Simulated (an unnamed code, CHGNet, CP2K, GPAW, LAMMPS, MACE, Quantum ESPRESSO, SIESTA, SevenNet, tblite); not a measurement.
# Liquid 67SiO2-18Na2O-15SrO (mol %) at 3000 K (111 atoms) in Quantum ESPRESSO

Aim: run liquid 67SiO2-18Na2O-15SrO (mol %) at 3000 K (111 atoms) in Quantum ESPRESSO and see how near its forces come to a plane-wave reference.

Calculated with Quantum ESPRESSO 7.5; the method is named at each step.

### 1. Starting point

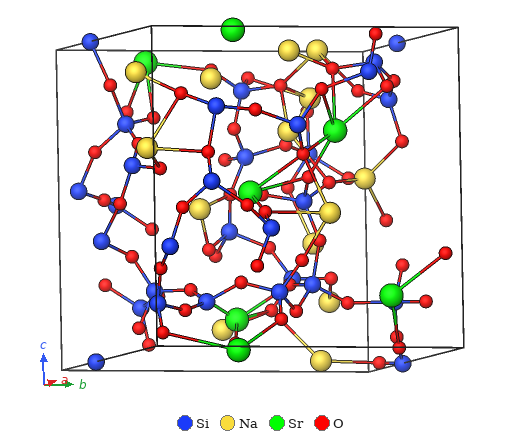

Start, viewed slightly off an axis; silicon blue, sodium yellow, strontium green, oxygen red. Bonds to atoms that aren't drawn are left out. Some periodic images of atoms are drawn too.

The cell holds 111 atoms: 26 Si, 14 Na, 6 Sr and 65 O. Its edges and angles: a = 12.399 Å, b = 12.399 Å, c = 12.399 Å, α = 90.0°, β = 90.0°, γ = 90.0°. 111 atoms (26 Si, 14 Na, 6 Sr, 65 O) placed at random at 2.73 g/cm³, melted at 4000 K for 10 ps at fixed volume with the Morse and Coulomb pair potential with partial charges (Pedone, Malavasi, Menziani, Cormack and Segre, J. Phys. Chem. B 110, 11780 (2006)). Snapshot at the end of a hold of 10 ps at 3000 K and zero pressure.

The yardstick, on the same geometry:

| Property | Result |
| --- | --- |
| method | Kohn-Sham DFT, PBE, PAW, plane waves (unnamed code); cutoff 420 eV, Γ point, fermi-dirac smearing of 0.05 eV; PAW set soft_2 |
| r.m.s. force component | 3.415 eV/Å |
| longest force | 17 eV/Å |
| pressure | 4.402 GPa |
| gap (highest filled to lowest empty level) | 0.402 eV |
| SCF cycles | 13 |
| time | 45 s on 4 threads of Arm Neoverse V1, shared host |
| CPU time | 2.9 min |

### 2. PBE, sssp-1.3.0-efficiency, 60/480 Ry

Method: Kohn-Sham DFT, PBE, SSSP efficiency 1.3.0 pseudopotentials, plane waves.

Contents of pw.in:

```
&control
  calculation = 'scf'
  pseudo_dir = './pseudo'
  outdir = './tmp'
  disk_io = 'none'
  tprnfor = .true.
  tstress = .true.
/
&system
  ibrav = 0
  nat = 111
  ntyp = 4
  ecutwfc = 60
  ecutrho = 480
  nosym = .true.
  occupations = 'smearing'
  smearing = 'fd'
  degauss = 0.003675
/
&electrons
  conv_thr = 5.5e-07
  electron_maxstep = 100
  mixing_beta = 0.4
  mixing_mode = 'plain'
  diagonalization = 'david'
/
ATOMIC_SPECIES
Si 28.085 Si.upf
Na 22.990 Na.upf
Sr 87.620 Sr.upf
O 15.999 O.upf
CELL_PARAMETERS angstrom
12.39939 0.00000 0.00000
0.00000 12.39939 0.00000
0.00000 0.00000 12.39939
ATOMIC_POSITIONS crystal
Si 0.68107 0.50186 0.19525
Si 0.22665 0.53161 0.85794
Si 0.14207 0.51019 0.42458
Si 0.73374 0.08766 0.15318
Si 0.51989 0.07973 0.60067
Si 0.51268 0.92966 0.17958
Si 0.94542 0.22356 0.75495
Si 0.69349 0.82017 0.91382
Si 0.15019 0.56345 0.65748
Si 0.18351 0.00762 0.54495
Si 0.94319 0.72398 0.86570
Si 0.91737 0.49761 0.70004
Si 0.91906 0.07350 0.31759
Si 0.26922 0.67254 0.26878
Si 0.06106 0.79918 0.67472
Si 0.51685 0.66095 0.23208
Si 0.94755 0.39566 0.37464
Si 0.05535 0.24365 0.19166
Si 0.50090 0.92526 0.81261
Si 0.33132 0.20320 0.22289
Si 0.35090 0.00252 0.99938
Si 0.51197 0.63904 0.49232
Si 0.32656 0.12104 0.74461
Si 0.54095 0.30732 0.17461
Si 0.00111 0.18710 0.51558
Si 0.36661 0.02249 0.37518
Na 0.80415 0.04007 0.63369
Na 0.25915 0.76462 0.01369
Na 0.79058 0.01173 0.87105
Na 0.37948 0.88034 0.57436
Na 0.04335 0.81374 0.39654
Na 0.42627 0.36971 0.88107
Na 0.20443 0.76050 0.83790
Na 0.81987 0.62770 0.43299
Na 0.27759 0.37255 0.48418
Na 0.41980 0.62151 0.71844
Na 0.08084 0.85100 0.21195
Na 0.66437 0.55157 0.95102
Na 0.49742 0.69556 0.96484
Na 0.07415 0.50368 0.12341
Sr 0.33132 0.47056 0.13524
Sr 0.66110 0.41828 0.50671
Sr 0.83661 0.31627 0.00141
Sr 0.19486 0.23010 0.94679
Sr 0.71706 0.68121 0.69764
Sr 0.87014 0.80761 0.17175
O 0.21856 0.41834 0.36242
O 0.79892 0.08199 0.05781
O 0.61458 0.90734 0.86163
O 0.24715 0.04350 0.66256
O 0.13629 0.70024 0.69714
O 0.32420 0.62824 0.86804
O 0.24743 0.95890 0.00960
O 0.92796 0.35653 0.74573
O 0.84895 0.40741 0.43235
O 0.20835 0.51051 0.74084
[... 51 atom lines left out ...]
O 0.42800 0.84839 0.84460
O 0.26803 0.98271 0.45298
O 0.11252 0.11309 0.52335
O 0.46889 0.05305 0.48498
K_POINTS gamma
```

Run with:

```bash
> OMP_NUM_THREADS=1 mpirun -np 4 pw.x -in pw.in > output.txt
```

Output:

```text
Program PWSCF
     gamma-point specific algorithms are used
     one sub-group per band group will be used
     scalapack distributed-memory algorithm (size of sub-group:  2*  2 procs)
     Parallelization info
     sticks:   dense  smooth     PW     G-vecs:    dense   smooth      PW
     Min        5242    2618    653               571229   201818   25229
     Max        5243    2620    656               571234   201828   25236
     Sum       20969   10477   2617              2284931   807295  100929
     bravais-lattice index     =            0
     lattice parameter (alat)  =      23.4315  a.u.
     unit-cell volume          =   12864.6377 (a.u.)^3
     number of atoms/cell      =          111
     number of atomic types    =            4
     number of electrons       =       680.00
     number of Kohn-Sham states=          408
     kinetic-energy cutoff     =      60.0000  Ry
     charge density cutoff     =     480.0000  Ry
     scf convergence threshold =      5.5E-07
     mixing beta               =       0.4000
     number of iterations used =            8  plain     mixing
     Exchange-correlation= SLA  PW   PBX  PBC
                           (   1   4   3   4   0   0   0)
     crystal axes: (cart. coord. in units of alat)
               a(1) = (   1.000000   0.000000   0.000000 )
               a(2) = (   0.000000   1.000000   0.000000 )
               a(3) = (   0.000000   0.000000   1.000000 )
     reciprocal axes: (cart. coord. in units 2 pi/alat)
               b(1) = (  1.000000  0.000000  0.000000 )
               b(2) = (  0.000000  1.000000  0.000000 )
               b(3) = (  0.000000  0.000000  1.000000 )
     PseudoPot. # 1 for Si:
     Pseudo is Ultrasoft + core correction, Zval =  4.0
     PseudoPot. # 2 for Na:
     Pseudo is Ultrasoft, Zval =  9.0
     PseudoPot. # 3 for Sr:
     Pseudo is Ultrasoft + core correction, Zval = 10.0
     PseudoPot. # 4 for O :
     Pseudo is Projector augmented-wave + core cor, Zval =  6.0
     atomic species   valence    mass     pseudopotential
     Si                4.00    28.08500     Si( 1.00)
     Na                9.00    22.99000     Na( 1.00)
     Sr               10.00    87.62000     Sr( 1.00)
     O                 6.00    15.99900     O ( 1.00)
     No symmetry found
   Cartesian axes
     number of k points=     1  Fermi-Dirac smearing, width (Ry)=  0.0037
                       cart. coord. in units 2pi/alat
        k(    1) = (   0.0000000   0.0000000   0.0000000), wk =   2.0000000
     Dense  grid:  1142466 G-vectors     FFT dimensions: ( 180, 180, 180)
     Smooth grid:   403648 G-vectors     FFT dimensions: ( 120, 120, 120)
     Initial potential from superposition of free atoms
     starting charge     679.6954, renormalised to     680.0000
     negative rho (up, down):  3.824E-01 0.000E+00
     Starting wfcs are  512 randomized atomic wfcs
     Self-consistent Calculation
     iteration #  1     ecut=    60.00 Ry     beta= 0.40
     negative rho (up, down):  3.848E-01 0.000E+00
     total energy              =   -4760.19629641 Ry
     estimated scf accuracy    <      35.01404620 Ry
     iteration #  2     ecut=    60.00 Ry     beta= 0.40
     negative rho (up, down):  3.887E-01 0.000E+00
     total energy              =   -4768.38566772 Ry
     estimated scf accuracy    <       1.98503497 Ry
     iteration #  3     ecut=    60.00 Ry     beta= 0.40
     negative rho (up, down):  3.918E-01 0.000E+00
     total energy              =   -4768.51254711 Ry
     estimated scf accuracy    <       0.65915007 Ry
     iteration #  4     ecut=    60.00 Ry     beta= 0.40
     negative rho (up, down):  3.954E-01 0.000E+00
     total energy              =   -4768.53449282 Ry
     estimated scf accuracy    <       0.20064038 Ry
     iteration #  5     ecut=    60.00 Ry     beta= 0.40
     negative rho (up, down):  3.959E-01 0.000E+00
     total energy              =   -4768.56454354 Ry
     estimated scf accuracy    <       0.05805659 Ry
     iteration #  6     ecut=    60.00 Ry     beta= 0.40
[...]
total energy              =   -4768.56369970 Ry
     estimated scf accuracy    <       0.01276106 Ry
[...]
total energy              =   -4768.56705700 Ry
[...]
total energy              =   -4768.56727136 Ry
[...]
total energy              =   -4768.56734645 Ry
[...]
iteration # 10     ecut=    60.00 Ry     beta= 0.40
[...]
total energy              =   -4768.56742026 Ry
     estimated scf accuracy    <       0.00002920 Ry
     iteration # 11     ecut=    60.00 Ry     beta= 0.40
[...]
total energy              =   -4768.56742892 Ry
     estimated scf accuracy    <       0.00000218 Ry
     iteration # 12     ecut=    60.00 Ry     beta= 0.40
     negative rho (up, down):  3.953E-01 0.000E+00
     End of self-consistent calculation
          k = 0.0000 0.0000 0.0000 ( 50465 PWs)   bands (ev):
   -50.1463 -49.4569 -49.1651 -48.6095 -48.5370 -48.5260 -48.4944 -48.3550
   -48.2294 -48.1459 -47.9729 -46.8526 -46.8499 -46.7198 -33.7092 -32.6702
   -31.3982 -31.2533 -30.7627 -30.2900 -22.1999 -22.1369 -21.9689 -21.5467
   -21.3785 -21.2871 -21.1524 -21.0768 -20.9931 -20.6481 -20.5655 -20.5302
   -20.5149 -20.4953 -20.4890 -20.4482 -20.4378 -20.4349 -20.4010 -20.3745
   -20.3716 -20.3527 -20.2456 -20.2239 -20.2082 -20.1790 -20.1587 -20.1542
[...]
8.5927   8.6752   8.7278   8.7741   8.8273   8.8751   8.9389   8.9800
     8.9860   9.0474   9.0967   9.2224   9.2712   9.3025   9.3242   9.3789
     9.3829   9.4535   9.4869   9.4990   9.5651   9.5897   9.6196   9.6814
     the Fermi energy is     3.9765 ev
!    total energy              =   -4768.56743118 Ry
     estimated scf accuracy    <       0.00000046 Ry
     smearing contrib. (-TS)   =      -0.00127879 Ry
     internal energy E=F+TS    =   -4768.56615238 Ry
     The total energy is F=E-TS. E is the sum of the following terms:
     one-electron contribution =   -3252.98873315 Ry
     hartree contribution      =    1919.19114803 Ry
     xc contribution           =    -966.03271350 Ry
     ewald contribution        =   -1850.89523446 Ry
     one-center paw contrib.   =    -617.84061930 Ry
     convergence has been achieved in  12 iterations
     negative rho (up, down):  3.953E-01 0.000E+00
     Forces acting on atoms (cartesian axes, Ry/au):
     atom    1 type  1   force =    -0.06071606    0.07052906    0.03516003
     atom    2 type  1   force =     0.01763485    0.12752163    0.36710760
     atom    3 type  1   force =    -0.02982244   -0.00612844   -0.49321889
     atom    4 type  1   force =    -0.38500004    0.02837537    0.13339440
     atom    5 type  1   force =     0.01470163   -0.08763908   -0.01966964
     atom    6 type  1   force =     0.15445301   -0.07809208    0.15421268
[...]
atom  109 type  4   force =     0.04080418   -0.05683224   -0.08151511
     atom  110 type  4   force =    -0.01506007    0.02292290   -0.04186464
     atom  111 type  4   force =    -0.12276128   -0.05348334   -0.12914734
     Total force =     2.478358     Total SCF correction =     0.001347
     Computing stress (Cartesian axis) and pressure
     negative rho (up, down):  3.953E-01 0.000E+00
          total   stress  (Ry/bohr**3)                   (kbar)     P=       46.81
   0.00046621   0.00010412   0.00002650           68.58       15.32        3.90
   0.00010412   0.00006013  -0.00005447           15.32        8.84       -8.01
   0.00002650  -0.00005447   0.00042822            3.90       -8.01       62.99
     Message from routine punch:
     Nothing written, as per user request (disk_io='none')
```

Banners, paths, timers and routine set-up lines are dropped from the logs unmarked, and long logs keep their key lines alone; longer cuts are marked.

Compared with the plane-wave run:

```yaml
r_m_s_force_component: 3.492 eV/Å
r_m_s_difference_of_force_components: 87.41 meV/Å
longest_difference_of_force_vectors: 439.1 meV/Å
force_difference_over_r_m_s_force: 2.56 %
slope_of_forces_against_the_reference_s: 1.022
correlation_of_force_components: 0.9999
pressure: 4.68 GPa
pressure_difference: 0.2781 GPa
```

Length of the force difference by element (eV/Å):

```
element  atoms    mean    most
     Na     14   0.079    0.38
      O     65    0.11    0.44
     Si     26    0.16    0.40
     Sr      6  0.0062  0.0093
```

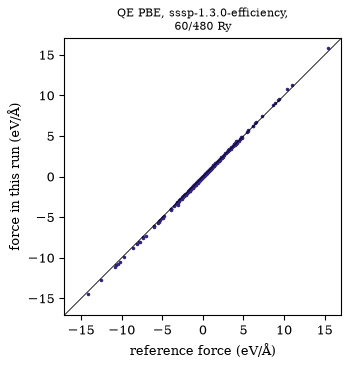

Force components against those of the reference; the line marks equality.

Local excerpt of 10 atoms (numbers count through the whole input) about O88, picked at random; x, y, z are measured from there.

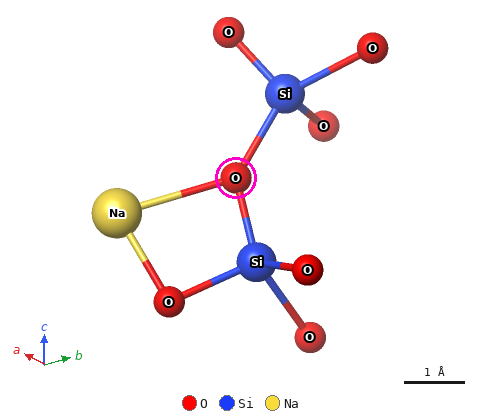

The atoms of the table, within 3.2 Å (arrows a, b, c point along x, y, z); some may hide others; the central atom is ringed.

```csv
atom,x,y,z,distance (Å),bonds,Fx,Fy,Fz (eV/Å)
O88,0.00,0.00,0.00,0.00,3,1.02,1.71,9.10
Si3,-0.47,0.09,-1.40,1.48,4,-0.77,-0.16,-12.68
Si9,-0.37,0.75,1.48,1.70,4,-8.01,5.69,-8.02
Na35,1.21,-1.62,-0.66,2.12,2,3.60,-2.75,4.41
O47,0.47,-1.05,-2.17,2.46,2,-3.28,2.89,-3.43
O99,-1.97,0.43,1.50,2.51,2,6.29,0.93,-2.22
O56,0.35,0.09,2.52,2.54,2,5.55,-6.21,-0.66
O66,0.05,1.52,-2.06,2.56,2,0.54,1.55,0.48
O81,-2.13,0.03,-2.21,3.08,2,4.22,4.07,1.91
O51,-0.55,2.45,1.98,3.19,3,4.81,-3.98,-0.11
```

Forces lie 2.6 % from the reference's.

### 3. PBE, gbrv-1.5, 40/200 Ry

Method: Kohn-Sham DFT, PBE, GBRV 1.5 ultrasoft pseudopotentials, plane waves.

The pseudopotential files are exchanged too: ./pseudo now holds the set gbrv-pbe-1.5.

pw.in: that of step 2 with these lines changed.

```diff
@@ -12,4 +12,4 @@
   ntyp = 4
-  ecutwfc = 60
-  ecutrho = 480
+  ecutwfc = 40
+  ecutrho = 200
   nosym = .true.
```

Output:

```text
[banner, memory and clock lines left out]
Program PWSCF
     gamma-point specific algorithms are used
     one sub-group per band group will be used
     bravais-lattice index     =            0
[... lines left out ...]
     number of k points=     1  Fermi-Dirac smearing, width (Ry)=  0.0037
[... lines left out ...]
     total energy              =   -4104.24226969 Ry
[... lines left out ...]
     total energy              =   -4112.10738176 Ry
[... lines left out ...]
     total energy              =   -4112.22840692 Ry
[... lines left out ...]
     total energy              =   -4112.28620689 Ry
[... lines left out ...]
     total energy              =   -4112.28621267 Ry
[... lines left out ...]
     the Fermi energy is     3.9680 ev
!    total energy              =   -4112.28621306 Ry
[... lines left out ...]
     internal energy E=F+TS    =   -4112.28495395 Ry
     The total energy is F=E-TS. E is the sum of the following terms:
     one-electron contribution =   -3279.23528339 Ry
     hartree contribution      =    1926.69390233 Ry
     xc contribution           =    -908.84833505 Ry
     ewald contribution        =   -1850.89523784 Ry
     convergence has been achieved in  12 iterations
     negative rho (up, down):  3.965E-01 0.000E+00
     Forces acting on atoms (cartesian axes, Ry/au):
     atom    1 type  1   force =    -0.05749661    0.07135019    0.03477487
     atom    2 type  1   force =     0.01604232    0.12770016    0.36724063
     atom    3 type  1   force =    -0.02721454   -0.00687953   -0.49134108
[...]
atom  110 type  4   force =    -0.01455465    0.02212987   -0.04174171
     atom  111 type  4   force =    -0.12189214   -0.05299662   -0.12728552
     Total force =     2.454521     Total SCF correction =     0.001246
     Computing stress (Cartesian axis) and pressure
     negative rho (up, down):  3.965E-01 0.000E+00
          total   stress  (Ry/bohr**3)                   (kbar)     P=       46.69
   0.00046473   0.00010276   0.00002776           68.36       15.12        4.08
   0.00010276   0.00006213  -0.00005451           15.12        9.14       -8.02
   0.00002776  -0.00005451   0.00042541            4.08       -8.02       62.58
     Message from routine punch:
     Nothing written, as per user request (disk_io='none')
```

Compared with the plane-wave run:

```yaml
r_m_s_force_component: 3.458 eV/Å
r_m_s_difference_of_force_components: 56.45 meV/Å
longest_difference_of_force_vectors: 420.6 meV/Å
force_difference_over_r_m_s_force: 1.653 %
slope_of_forces_against_the_reference_s: 1.013
correlation_of_force_components: 1
pressure: 4.669 GPa
pressure_difference: 0.2671 GPa
```

Against the first run (2.6 %), the force difference from the reference is 1.7 %.

### 4. A run with a doubtful setting

The pseudopotential files are exchanged too: ./pseudo now holds the set sssp-pbe-1.3.0-efficiency.

pw.in: that of step 3 with these lines changed.

```diff
@@ -12,4 +12,4 @@
   ntyp = 4
-  ecutwfc = 40
-  ecutrho = 200
+  ecutwfc = 60
+  ecutrho = 480
   nosym = .true.
@@ -18,2 +18,3 @@
   degauss = 0.003675
+  nbnd = 136
 /
@@ -21,3 +22,3 @@
   conv_thr = 5.5e-07
-  electron_maxstep = 100
+  electron_maxstep = 50
   mixing_beta = 0.4
```

Output:

```text
Program PWSCF
     gamma-point specific algorithms are used
 %%%%%%%%%%%%%%%%%%%%%%%%%%%%%%%%%%%%%%%%%%%%%%%%%%%%%%%%%%%%%%%%%%%%%%%%%%%%%%
     Error in routine setup (1):
     too few bands
 %%%%%%%%%%%%%%%%%%%%%%%%%%%%%%%%%%%%%%%%%%%%%%%%%%%%%%%%%%%%%%%%%%%%%%%%%%%%%%
```

The program stopped at the start. The fault in the input: too few bands (bands 136).

### 5. Side by side

Differences are against the plane-wave reference, forces as r.m.s. over components; share is that over the reference's r.m.s. force, slope the least-squares factor from reference forces to these. Total energies of different programs have different zeros and aren't compared.

```csv
run,"Δ force, r.m.s. (meV/Å)",share (%),slope,Δ pressure (GPa),cores,CPU time,memory (GiB)
reference,-,-,-,-,4,2.9 min,2.6
"QE PBE, sssp-1.3.0-efficiency, 60/480 Ry",87.4,2.56,1.022,0.278,4,-,-
"QE PBE, gbrv-1.5, 40/200 Ry",56.5,1.65,1.013,0.267,4,-,-
```

CPU time is summed over cores on a shared host, where runs went side by side, so it is rough.

### 6. Summary of results

| Property | Result |
| --- | --- |
| nearest in forces | QE PBE, gbrv-1.5, 40/200 Ry, 1.7 % |

PBE on plane waves or a grid with other potentials, cutoffs or grids differs from the reference by 1.7 % (QE PBE, gbrv-1.5, 40/200 Ry) to 2.6 % (QE PBE, sssp-1.3.0-efficiency, 60/480 Ry) of the r.m.s. force; this holds the reference's own error, so differences of a few per cent don't tell which side is nearer the exact PBE result (QE's 60 Ry are 816 eV, against the reference's 420 eV). The frame stands for 3000 K, but pressures are static and levels are smeared at 580 K, under the temperature of the frame, which matters where levels are partly filled. The network of bonds at the start is that of the classical potential that made the cell, and needn't be the one that DFT or experiment would give. The reference's stress is far from hydrostatic: its diagonal is 6.6, 0.7, 6.0 GPa, compression counted positive. The electronic-structure runs sample only Γ, in a cell whose shortest periodic width is 12 Å.

[Also dropped from logs without a mark: logging warnings of Python, and SIESTA's first energy breakdown and zero terms.]

[Logs are printed without paths, hosts, clocks, repeated set-up lines and the standing remarks that a program may print on its own settings, such as how far it seeks lower states.]

[Hosts, paths, dates, database ids (printed as entryN), source tags and the programs' standing remarks are cut or masked in the printed files.]
